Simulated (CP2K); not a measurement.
# PBE/TZV2P-MOLOPT-PBE-GTH (core potential) run of C4H6 (methylenecyclopropane)

What is the energy change on altering one bond length of C4H6 (methylenecyclopropane) at PBE/TZV2P-MOLOPT-PBE-GTH (core potential)? 

The calculation is run with CP2K 2026.2.

**Measured values to compare with.**

From NIST CCCBDB, for the gas: dipole moment 0.4 D.

The results are compared with them further down.

### Step 1. The system as given

C4H6 has 10 atoms, charge 0, and is taken as a singlet. As SMILES, `C=C1CC1`. The shape is that of a PBE0-D4/def2-TZVP optimisation.

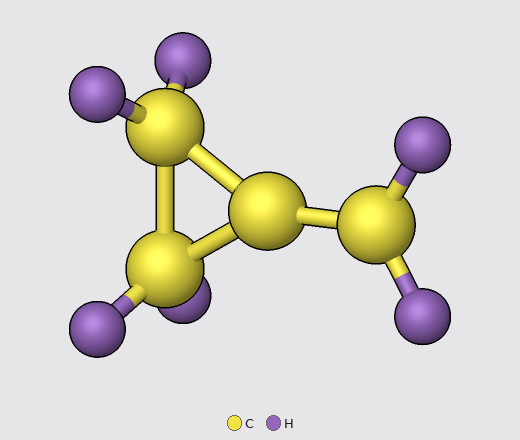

The structure, seen from a chosen angle (carbon yellow, hydrogen purple).

### Step 2. The energy at PBE/TZV2P-MOLOPT-PBE-GTH (core potential)

Contents of job.inp:

```
&GLOBAL
  PROJECT job
  RUN_TYPE ENERGY
  PRINT_LEVEL MEDIUM
&END GLOBAL

&FORCE_EVAL
  METHOD Quickstep
  &DFT
    BASIS_SET_FILE_NAME BASIS_MOLOPT_UZH
    POTENTIAL_FILE_NAME POTENTIAL_UZH
    # Quickstep
    &QS
      METHOD GPW
      EPS_DEFAULT 1.0E-10
    &END QS
    # plane-wave cutoff in Ry
    &MGRID
      CUTOFF 400
      REL_CUTOFF 50
      NGRIDS 4
    &END MGRID
    # cluster boundary conditions
    &POISSON
      PERIODIC NONE
      POISSON_SOLVER MULTIPOLE
    &END POISSON
    &SCF
      SCF_GUESS ATOMIC
      EPS_SCF 1.0E-06
      MAX_SCF 30
      &OT
        MINIMIZER DIIS
        PRECONDITIONER FULL_ALL
      &END OT
      &OUTER_SCF
        EPS_SCF 1.0E-06
        MAX_SCF 8
      &END OUTER_SCF
    &END SCF
    &XC
      &XC_FUNCTIONAL PBE
      &END XC_FUNCTIONAL
    &END XC
    &PRINT
      &MOMENTS
        PERIODIC F
        REFERENCE COM
        MAX_MOMENT 1
      &END MOMENTS
      &MO_CUBES
        NLUMO 3
        NHOMO -1
        WRITE_CUBE F
      &END MO_CUBES
      &HIRSHFELD OFF
      &END HIRSHFELD
    &END PRINT
  &END DFT
  &SUBSYS
    &CELL
      ABC 10.4 10.7 10.5
      PERIODIC NONE
    &END CELL
    &COORD
      UNIT bohr
      C     -2.3556381     1.4159907    -1.5633515
      C     -0.5049348     0.3040569    -0.3350862
      C      1.0577364    -1.9360811     0.0273632
      C      1.4287274     0.4416290     1.6227645
      H     -3.3722541     0.4481297    -3.0573501
      H     -2.9233874     3.3353666    -1.1207021
      H      0.2308111    -3.5768358     0.9384758
      H      2.4878622    -2.3767652    -1.3750025
      H      3.1040452     1.5722143     1.2746770
      H      0.8470508     0.3722760     3.5881931
    &END COORD
    &TOPOLOGY
      &CENTER_COORDINATES
      &END CENTER_COORDINATES
    &END TOPOLOGY
    &KIND C
      BASIS_SET TZV2P-MOLOPT-PBE-GTH-q4
      POTENTIAL GTH-PBE-q4
    &END KIND
    &KIND H
      BASIS_SET TZV2P-MOLOPT-PBE-GTH-q1
      POTENTIAL GTH-PBE-q1
    &END KIND
  &END SUBSYS
&END FORCE_EVAL
```

Run with:

```bash
$ OMP_NUM_THREADS=1 cp2k.psmp -i job.inp > job.out 2>&1
```

Standard output:

```text
CP2K| version string:                                       CP2K version 2026.2
[...]
 GLOBAL| Method name                                                        CP2K
[...]
 GLOBAL| Run type                                                         ENERGY
[...]
 DFT| Spin restricted Kohn-Sham (RKS) calculation                            RKS
 DFT| Multiplicity                                                             1
[...]
 DFT| Charge                                                                   0
[...]
 FUNCTIONAL| PBE:
 QS| Method:                                                                 GPW
[...]
 QS| Density cutoff [a.u.]:                                                200.0
[...]
 QS| Relative density cutoff [a.u.]:                                        25.0
[...]
                             - Atoms:                                         10
[...]
                             - Spherical basis functions:                    200
[...]
 Number of electrons:                                                         22
[...]
     1 OT DIIS     0.15E+00    1.2     0.13111938       -23.4536621179 -2.35E+01
[...]
    28 OT DIIS     0.15E+00    1.2     0.00000093       -26.2470892370 -1.27E-10
  *** SCF run converged in    28 steps ***
[...]
  Overlap energy of the core charge distribution:               0.00000367912590
  Self energy of the core charge distribution:                -61.76468555576952
  Core Hamiltonian energy:                                     19.76818314694617
  Hartree energy:                                              24.86934283083169
  Exchange-correlation energy:                                 -9.11993333818034
  Total energy:                                               -26.24708923704609
[...]
                     Mulliken Population Analysis
 #  Atom  Element  Kind  Atomic population                           Net charge
       1     C        1          4.085979                             -0.085979
       2     C        1          3.789267                              0.210733
       3     C        1          3.941663                              0.058337
       4     C        1          3.941906                              0.058094
       5     H        2          1.019682                             -0.019682
       6     H        2          1.019649                             -0.019649
       7     H        2          1.050435                             -0.050435
       8     H        2          1.050531                             -0.050531
       9     H        2          1.050430                             -0.050430
      10     H        2          1.050457                             -0.050457
 # Total charge                             22.000000                  0.000000
[...]
  Dipole moment [Debye]
    X=  0.3542086E+00 Y= -0.2130877E+00 Z=  0.2367622E+00  Total=      0.4763680
[...]
 WARNING : did not converge in ot_eigensolver
 number of iterations          299  exceeded maximum
 current gradient / target gradient   2.3693837578330455E-004  /    1.0000000000000001E-005
[...]
 HOMO - LUMO gap [eV] :    5.487662
 ENERGY| Total FORCE_EVAL ( QS ) energy [hartree]            -26.247089237046090
[...]
```

It took 37 s on 1 thread of Arm Neoverse V2, shared host; peak memory 0.87 GiB.

### Step 3. The distorted shape at the same level

Contents of calc.inp:

```
&GLOBAL
    PROJECT_NAME calc
    RUN_TYPE ENERGY
    PRINT_LEVEL MEDIUM
&END GLOBAL
&FORCE_EVAL
    METHOD QS
    &DFT
        BASIS_SET_FILE_NAME BASIS_MOLOPT_UZH
        POTENTIAL_FILE_NAME POTENTIAL_UZH
        CHARGE 0
        MULTIPLICITY 1
        # Quickstep
        &QS
            METHOD GPW
            EPS_DEFAULT 1.0E-10
        &END QS
        &MGRID
            CUTOFF 400
            REL_CUTOFF 50
            NGRIDS 4
        &END MGRID
        &POISSON
            PERIODIC NONE
            POISSON_SOLVER MULTIPOLE
        &END POISSON
        # SCF settings
        &SCF
            SCF_GUESS ATOMIC
            EPS_SCF 1.0E-06
            MAX_SCF 30
            &OT ON
                MINIMIZER DIIS
                PRECONDITIONER FULL_SINGLE_INVERSE
            &END OT
            &OUTER_SCF
                EPS_SCF 1.0E-06
                MAX_SCF 5
            &END OUTER_SCF
        &END SCF
        # functional
        &XC
            &XC_FUNCTIONAL PBE
            &END XC_FUNCTIONAL
        &END XC
        &PRINT
            &MOMENTS
                PERIODIC F
                REFERENCE COM
                MAX_MOMENT 1
            &END MOMENTS
            &MO_CUBES
                NLUMO 5
                NHOMO -1
                WRITE_CUBE F
            &END MO_CUBES
            &HIRSHFELD OFF
            &END HIRSHFELD
        &END PRINT
    &END DFT
    &SUBSYS
        # box in angstrom
        &CELL
            ABC [angstrom] 10.4 10.9 10.5
            PERIODIC NONE
        &END CELL
        &COORD
            C     -1.115291     1.009748    -0.971912
            C     -0.135941     0.421338    -0.321942
            C      0.690989    -0.764092    -0.130142
            C      0.887309     0.494138     0.714108
            H     -1.653261     0.497578    -1.762502
            H     -1.415731     2.025438    -0.737672
            H      0.122140    -1.892780     0.496620
            H      1.447779    -0.997292    -0.872242
            H      1.773849     1.092418     0.529908
            H      0.579499     0.457438     1.754168
        &END COORD
        &TOPOLOGY
            &CENTER_COORDINATES
            &END CENTER_COORDINATES
        &END TOPOLOGY
        &KIND C
            BASIS_SET TZV2P-MOLOPT-PBE-GTH-q4
            POTENTIAL GTH-PBE-q4
        &END KIND
        &KIND H
            BASIS_SET TZV2P-MOLOPT-PBE-GTH-q1
            POTENTIAL GTH-PBE-q1
        &END KIND
    &END SUBSYS
&END FORCE_EVAL
```

Run with:

```bash
$ OMP_NUM_THREADS=1 cp2k.psmp calc.inp > calc.out
```

Standard output, shortened:

```text
CP2K| version string:                                       CP2K version 2026.2
[...]
 GLOBAL| Method name                                                        CP2K
[...]
 GLOBAL| Run type                                                         ENERGY
[...]
 DFT| Spin restricted Kohn-Sham (RKS) calculation                            RKS
 DFT| Multiplicity                                                             1
[...]
 DFT| Charge                                                                   0
[...]
 FUNCTIONAL| PBE:
 QS| Method:                                                                 GPW
[...]
 QS| Density cutoff [a.u.]:                                                200.0
[...]
 QS| Relative density cutoff [a.u.]:                                        25.0
[...]
                             - Atoms:                                         10
[...]
                             - Spherical basis functions:                    200
[...]
 Number of electrons:                                                         22
[...]
     1 OT DIIS     0.80E-01    1.2     0.11186232       -23.2560212845 -2.33E+01
[...]
     3 OT DIIS     0.80E-01    1.2     0.00000042       -26.2123860422 -1.09E-09
  *** SCF run converged in     3 steps ***
[...]
  Overlap energy of the core charge distribution:               0.00000331395784
  Self energy of the core charge distribution:                -61.76468555576952
  Core Hamiltonian energy:                                     19.53258284133299
  Hartree energy:                                              25.05075053241976
  Exchange-correlation energy:                                 -9.03103717413627
  Total energy:                                               -26.21238604219520
[...]
                     Mulliken Population Analysis
 #  Atom  Element  Kind  Atomic population                           Net charge
       1     C        1          4.077551                             -0.077551
       2     C        1          3.833739                              0.166261
       3     C        1          3.906625                              0.093375
       4     C        1          3.975013                              0.024987
[...]
  Dipole moment [Debye]
    X=  0.3513715E+00 Y=  0.7400955E-01 Z=  0.1549751E+00  Total=      0.3910967
[...]
 HOMO - LUMO gap [eV] :    5.115351
 ENERGY| Total FORCE_EVAL ( QS ) energy [hartree]            -26.212386042195195
[...]
```

Run time: 43 s. Hardware: 1 thread of Arm Neoverse V2, shared host; peak memory 0.87 GiB.

### Step 4. Summary of results

At PBE/TZV2P-MOLOPT-PBE-GTH (core potential):

| quantity | value |
| --- | --- |
| first shape: total energy | -26.24709 Eh |
| first shape: dipole moment | 0.48 D |
| first shape: HOMO energy | -6.25 eV |
| first shape: LUMO energy | -0.76 eV |
| first shape: HOMO–LUMO gap | 5.49 eV |
| distorted shape: total energy | -26.21239 Eh |
| distorted shape: dipole moment | 0.39 D |
| distorted shape: HOMO energy | -6.28 eV |
| distorted shape: LUMO energy | -1.17 eV |
| distorted shape: HOMO–LUMO gap | 5.12 eV |
| energy change with the C3–H7 bond stretched from 1.085 to 1.411 Å | 0.944 eV |

In words: With the C3–H7 bond stretched from 1.085 to 1.411 Å the energy rises by 0.94 eV (91.1 kJ/mol). The first shape isn't relaxed at this level, so the change isn't measured from a minimum. The measured dipole moment is 0.40 D (NIST CCCBDB); the computed value is 0.08 D (19 %) too high.
